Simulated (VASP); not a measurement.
# GaN: band edges, masses and strain, part 7 of 7

Aim: the gap of GaN, the masses at its band edges and their response to strain. The start is a computed cell from the Materials Project.

VASP 6.6.1, plane waves and PAW; the level of theory is named at each step.

So far, least gap on mesh and path (eV): step 3 (bands on a dense mesh, PBEsol) 1.68; step 5 (bands with spin-orbit coupling, PBEsol, spin-orbit coupling) 1.68; step 8 (bands on the mesh of the strain series, PBEsol) 1.68; step 10 (bands of the strained cell, strain hydrostatic -0.5 %, PBEsol) 1.78; step 14 (bands of the strained cell, strain along x -0.5 %, PBEsol) 1.70.

### 18. Orbitals for bands with HSE06

This step: PBE; plane waves and PAW (Ga_d, N) (VASP 6.6.1).

The hybrid starts from PBE orbitals, which saves many expensive cycles.

INCAR reads:

```
SYSTEM = GaN
PREC = Accurate
ENCUT = 520
EDIFF = 1E-05
NELM = 100
ISMEAR = 0
SIGMA = 0.02
LREAL = .FALSE.
ALGO = Normal
GGA = PE
NBANDS = 15
LORBIT = 11
LWAVE = .TRUE.
LCHARG = .FALSE.
KPAR = 4
```

POSCAR reads:

```
GaN
1.0
    0.0000000000      2.2535010000      2.2535010000
    2.2535010000      0.0000000000      2.2535010000
    2.2535010000      2.2535010000      0.0000000000
Ga N
1 1
Direct
    0.0000000000      0.0000000000      0.0000000000
    0.2500000000      0.2500000000      0.2500000000
```

KPOINTS reads:

```
Automatic mesh
0
Gamma
6 6 6
0 0 0
```

The projector-augmented-wave data sets are Ga_d and N (PBE family, release 64).

Run with:

```sh
$ mpirun -np 4 vasp_std
```

The program printed:

```text
[banner, memory and clock lines left out]
running    4 mpi-ranks, on    1 nodes
 distrk:  each k-point on    1 cores,    4 groups
 distr:  one band on    1 cores,    1 groups

 POSCAR found type information on POSCAR GaN
 POSCAR found :  2 types and       2 ions
 LDA part: xc-table for (Slater+PW92), standard interpolation
 POSCAR, INCAR and KPOINTS ok, starting setup
 FFT: planning ... GRIDC
 FFT: planning ... GRID_SOFT
 FFT: planning ... GRID
 WAVECAR not read
 entering main loop
       N       E                     dE             d eps       ncg     rms          rms(c)
DAV:   1     0.815861630849E+02    0.81586E+02   -0.95293E+03   535   0.211E+03
DAV:   2    -0.835419414088E+01   -0.89940E+02   -0.84951E+02   564   0.343E+02
DAV:   3    -0.140670167562E+02   -0.57128E+01   -0.56959E+01   501   0.734E+01
DAV:   4    -0.141419231044E+02   -0.74906E-01   -0.74895E-01   607   0.897E+00
DAV:   5    -0.141430178689E+02   -0.10948E-02   -0.10948E-02   536   0.951E-01    0.772E+00
DAV:   6    -0.121334152793E+02    0.20096E+01   -0.51530E+00   720   0.422E+01    0.268E+00
DAV:   7    -0.121428897827E+02   -0.94745E-02   -0.32170E-01   536   0.694E+00    0.177E+00
DAV:   8    -0.121389817002E+02    0.39081E-02   -0.58010E-02   536   0.345E+00    0.785E-01
DAV:   9    -0.121347569267E+02    0.42248E-02   -0.15234E-02   719   0.292E+00    0.198E-01
DAV:  10    -0.121350979008E+02   -0.34097E-03   -0.15639E-03   569   0.591E-01    0.101E-01
DAV:  11    -0.121350111445E+02    0.86756E-04   -0.27857E-04   706   0.270E-01    0.737E-03
DAV:  12    -0.121350167269E+02   -0.55823E-05   -0.28438E-05   521   0.560E-02
   1 F= -.12135017E+02 E0= -.12135017E+02  d E =-.637991E-48
 writing wavefunctions
```

Elapsed: 3.6 s, on 4 MPI ranks of AMD EPYC 7R43, shared host; peak memory 0.4 GiB; 12 s of CPU time.

OUTCAR, selected parts (step 18):

```text
   k-points           NKPTS =     16   k-points in BZ     NKDIM =     16   number of bands    NBANDS=     15

   NELECT =      18.0000    total number of electrons

 E-fermi :   5.4876

 k-point     1 :       0.0000    0.0000    0.0000
  band No.  band energies     occupation
    ...
      5      -7.8432      2.00000
      6      -7.8432      2.00000
      7       5.2854      2.00000
      8       5.2854      2.00000
      9       5.2854      2.00000
     10       7.0062      0.00000
     11      15.5768      0.00000
     12      15.5768      0.00000
     13      15.5768      0.00000
     14      22.8861      0.00000
    ...

  Total        0.6924430      0.6924430      0.6924430     -0.0000000      0.0000000     -0.0000000
  in kB       48.4720462     48.4720462     48.4720462     -0.0000000      0.0000000     -0.0000000
  external PRESSURE =      48.4720462 kB  Pullay stress =       0.0000000 kB

 POSITION                                       TOTAL-FORCE (eV/Angst)
 -----------------------------------------------------------------------------------
      0.00000      0.00000      0.00000        -0.000000      0.000000     -0.000000
      1.12675      1.12675      1.12675         0.000000     -0.000000      0.000000
 -----------------------------------------------------------------------------------
    total drift:                                0.000002      0.000002      0.000001

  FREE ENERGIE OF THE ION-ELECTRON SYSTEM (eV)
  ---------------------------------------------------
  free  energy   TOTEN  =       -12.1350167269 eV

  energy  without entropy=      -12.1350167269  energy(sigma->0) =      -12.13501673

[... 6 parts as in an earlier step ...]

[... 10 further parts left out ...]
```

A gap read on the k-mesh alone can miss the band edges.

Numbers from this step:

```yaml
bands: 15
irreducible_k_points: 16
symmetry_operations: 24
free_energy_toten: -12.14 eV
fermi_energy: 5.488 eV
pressure: 4.847 GPa
gap_on_the_k_mesh: 1.721 eV
least_direct_gap_on_the_k_mesh: 1.721 eV
```

At this level the gap is 1.72 eV on the k-mesh of the self-consistent run, which can miss the band edges.

### 19. Bands with HSE06

This step: HSE06; plane waves and PAW (Ga_d, N) (VASP 6.6.1).

A quarter of screened exact exchange corrects much of the semilocal gap error; its cost forces a coarser mesh.

INCAR reads:

```
SYSTEM = GaN
PREC = Accurate
ENCUT = 520
EDIFF = 1E-06
NELM = 100
ISMEAR = 0
SIGMA = 0.02
LREAL = .FALSE.
ALGO = Normal
LHFCALC = .TRUE.
AEXX = 0.25
GGA = PE
HFSCREEN = 0.2
LASPH = .TRUE.
NBANDS = 15
PRECFOCK = Fast
LORBIT = 11
LWAVE = .FALSE.
LCHARG = .FALSE.
KPAR = 4
ISIF = 2
```

POSCAR is that of step 18.

KPOINTS is that of step 18.

KPOINTS_OPT reads:

```
Line mode
8
Line-mode
Reciprocal
  0.00000000   0.00000000   0.00000000 GAMMA
  0.50000000   0.00000000   0.50000000 X

  0.50000000   0.00000000   0.50000000 X
  0.50000000   0.25000000   0.75000000 W

  0.50000000   0.25000000   0.75000000 W
  0.37500000   0.37500000   0.75000000 K

  0.37500000   0.37500000   0.75000000 K
  0.00000000   0.00000000   0.00000000 GAMMA

  0.00000000   0.00000000   0.00000000 GAMMA
  0.50000000   0.50000000   0.50000000 L

  0.50000000   0.50000000   0.50000000 L
  0.62500000   0.25000000   0.62500000 U

  0.62500000   0.25000000   0.62500000 U
  0.50000000   0.25000000   0.75000000 W

  0.50000000   0.25000000   0.75000000 W
  0.50000000   0.50000000   0.50000000 L

  0.50000000   0.50000000   0.50000000 L
  0.37500000   0.37500000   0.75000000 K

  0.62500000   0.25000000   0.62500000 U
  0.50000000   0.00000000   0.50000000 X
```

The WAVECAR or CHGCAR of an earlier step is read.

Run with:

```sh
$ mpirun -np 4 vasp_std
```

The program printed:

```text
[banner, memory and clock lines left out]
running    4 mpi-ranks, on    1 nodes
 distrk:  each k-point on    1 cores,    4 groups
 distr:  one band on    1 cores,    1 groups

 POSCAR found type information on POSCAR GaN
 POSCAR found :  2 types and       2 ions
 LDA part: xc-table for (Slater+PW92), standard interpolation
 found WAVECAR, reading the header
 POSCAR, INCAR and KPOINTS ok, starting setup
 FFT: planning ... GRIDC
 FFT: planning ... GRID_SOFT
 FFT: planning ... GRID
 reading WAVECAR
 the WAVECAR file was read successfully
 initial charge from wavefunction
 entering main loop
       N       E                     dE             d eps       ncg     rms          rms(c)
DAV:   1    -0.147771130678E+02   -0.14777E+02   -0.52161E-01   688   0.242E+01    0.612E-01
DAV:   2    -0.147733632815E+02    0.37498E-02   -0.44302E-02   613   0.567E+00    0.400E-01
DAV:   3    -0.147712956122E+02    0.20677E-02   -0.60013E-03   660   0.200E+00    0.210E-01
DAV:   4    -0.147710140817E+02    0.28153E-03   -0.12301E-03   701   0.461E-01    0.101E-01
DAV:   5    -0.147709237198E+02    0.90362E-04   -0.68642E-05   609   0.106E-01    0.584E-02
DAV:   6    -0.147708900113E+02    0.33709E-04   -0.12856E-05   550   0.387E-02    0.339E-02
DAV:   7    -0.147708781964E+02    0.11815E-04   -0.41700E-06   571   0.205E-02    0.198E-02
DAV:   8    -0.147708737456E+02    0.44508E-05   -0.11287E-06   415   0.143E-02    0.119E-02
DAV:   9    -0.147708719794E+02    0.17662E-05   -0.64257E-07   324   0.991E-03    0.733E-03
DAV:  10    -0.147708714179E+02    0.56149E-06   -0.33729E-07   324   0.603E-03
   1 F= -.14770871E+02 E0= -.14770871E+02  d E =-.437406E-26
 Start KPOINTS_OPT (optional k-point list driver)
k-point batch [1-16\80]
       N       E                     dE             ncg
DAV:   1    -0.847651140700E+02   -0.10238E+05      496
DAV:   2    -0.184862411963E+04   -0.17639E+04      571
DAV:   3    -0.197586292598E+04   -0.12724E+03      494
DAV:   4    -0.197836486851E+04   -0.25019E+01      634
DAV:   5    -0.197839424283E+04   -0.29374E-01      648
DAV:   6    -0.197839485135E+04   -0.60852E-03      719
DAV:   7    -0.197839486395E+04   -0.12598E-04      600
DAV:   8    -0.197839486441E+04   -0.46298E-06      514
[...]
k-point batch [65-80\80]
       N       E                     dE             ncg
DAV:   1    -0.377739411468E+03   -0.13372E+05      536
DAV:   2    -0.192379402785E+04   -0.15461E+04      578
DAV:   3    -0.202463222501E+04   -0.10084E+03      529
DAV:   4    -0.202648739154E+04   -0.18552E+01      635
DAV:   5    -0.202650934172E+04   -0.21950E-01      662
DAV:   6    -0.202650992268E+04   -0.58096E-03      743
DAV:   7    -0.202650993023E+04   -0.75520E-05      561
DAV:   8    -0.202650993046E+04   -0.22800E-06      500
```

Elapsed: 17 min, on 4 MPI ranks; peak memory 0.9 GiB; 69 min of CPU time.

Parts of OUTCAR (step 19):

```text
   k-points           NKPTS =     16   k-points in BZ     NKDIM =    216   number of bands    NBANDS=     15

   NELECT =      18.0000    total number of electrons

  exchange ACFDT corr.  =         0.00000000  see jH, gK, PRB 81, 115126

 E-fermi :   4.5924

 k-point     1 :       0.0000    0.0000    0.0000
  band No.  band energies     occupation
    ...
      5     -10.8133      2.00000
      6     -10.8133      2.00000
      7       4.4483      2.00000
      8       4.4483      2.00000
      9       4.4483      2.00000
     10       7.4449      0.00000
     11      16.3861      0.00000
     12      16.3861      0.00000
     13      16.3861      0.00000
     14      23.8552      0.00000
    ...

  Total       -0.1841912     -0.1841912     -0.1841912      0.0000000      0.0000000     -0.0000000
  in kB      -12.8936621    -12.8936621    -12.8936621      0.0000000      0.0000000     -0.0000000
  external PRESSURE =     -12.8936621 kB  Pullay stress =       0.0000000 kB

 POSITION                                       TOTAL-FORCE (eV/Angst)
 -----------------------------------------------------------------------------------
      0.00000      0.00000      0.00000        -0.000000     -0.000000     -0.000000
      1.12675      1.12675      1.12675         0.000000      0.000000      0.000000
 -----------------------------------------------------------------------------------
    total drift:                               -0.000000     -0.000012     -0.000002

  FREE ENERGIE OF THE ION-ELECTRON SYSTEM (eV)
  ---------------------------------------------------
  free  energy   TOTEN  =       -14.7708714179 eV

  energy  without entropy=      -14.7708714179  energy(sigma->0) =      -14.77087142

[... 7 parts as in an earlier step ...]

[... 9 further parts left out ...]
```

Numbers from this step:

* SCF cycles: 10
* free energy (TOTEN): -14.77 eV
* Fermi energy: 4.592 eV
* pressure: -1.289 GPa
* least gap on mesh and path: 2.996 eV
* least direct gap on mesh and path: 2.996 eV

The electronic bands at the labelled points (eV, zero at the valence-band top; v1 is the highest filled band, c1 the lowest empty one):

```
    point     v3     v2     v1    c1     c2
        Γ   0.00   0.00   0.00  3.00  11.94
        X  -6.57  -2.91  -2.91  4.47   8.17
        W  -6.04  -4.02  -3.86  7.54  10.32
        K  -6.24  -4.58  -2.34  6.24   9.62
        Γ   0.00   0.00   0.00  3.00  11.94
        L  -7.55  -1.04  -1.04  6.10  10.44
        U  -6.24  -4.58  -2.34  6.24   9.62
        W  -6.04  -4.02  -3.86  7.54  10.32
        L  -7.55  -1.04  -1.04  6.10  10.44
        K  -6.24  -4.58  -2.34  6.24   9.62
jump to U  -6.24  -4.58  -2.34  6.24   9.62
        X  -6.57  -2.91  -2.91  4.47   8.17
```

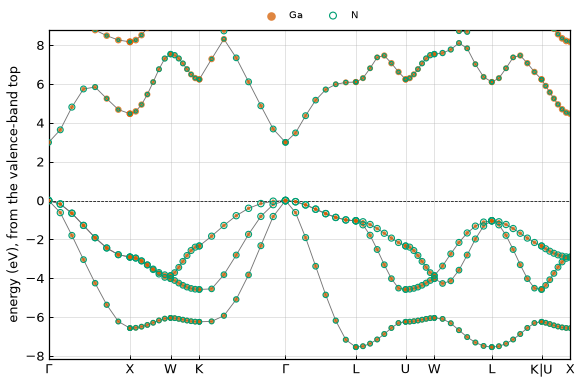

Electronic bands along the path; dots are coloured as in the legend, and their area grows with the weight.

The path shows a direct gap of 3.00 eV (valence top at Γ, conduction bottom at Γ).

### 20. What came out

```
gap, PBEsol                                                            : 1.68 eV
gap with spin-orbit coupling                                           : 1.68 eV
gap, HSE06 without spin-orbit coupling                                 : 3.00 eV
electron masses, over edge bands and x, y, z, with spin-orbit coupling : 0.15 to 0.15 electron masses
hole masses, over edge bands and x, y, z, with spin-orbit coupling     : 0.21 to 0.88 electron masses
mean electronic dielectric constant                                    : 5.97
```

**Reading.** In this F-43m structure, which need not be the stable phase, the PBEsol gap is 1.68 eV and direct. Spin-orbit coupling changes the gap by -0.01 eV. HSE06, on a coarser mesh, gives 3.00 eV, 1.31 eV more. The two step lengths give masses within 62 % of each other, so some bands are far from parabolic or cross near the edge, and a single mass describes them poorly. The strain series leaves spin-orbit coupling out, which changes how the degenerate top splits under uniaxial strain, so those slopes would differ with it. Stretching all axes by 0.5 % moves the gap by -96 meV. Where a small direct gap sets a mass, a semilocal functional that makes the gap too small makes the mass too light; phonons, excitons and temperature are left out.

[Lines on the potential files, build, host, timing and source positions are cut from VASP's logs without a mark.]

[Logs are printed without paths, hosts, clocks, repeated set-up lines and the standing remarks that a program may print on its own settings, such as how far it seeks lower states.]

[Hosts, paths, dates, database ids (printed as entryN), source tags and the programs' standing remarks are cut or masked in the printed files.]

[In band tables of VASP the shares of atoms and orbitals are scaled to a sum of 1 inside the atoms' spheres.]
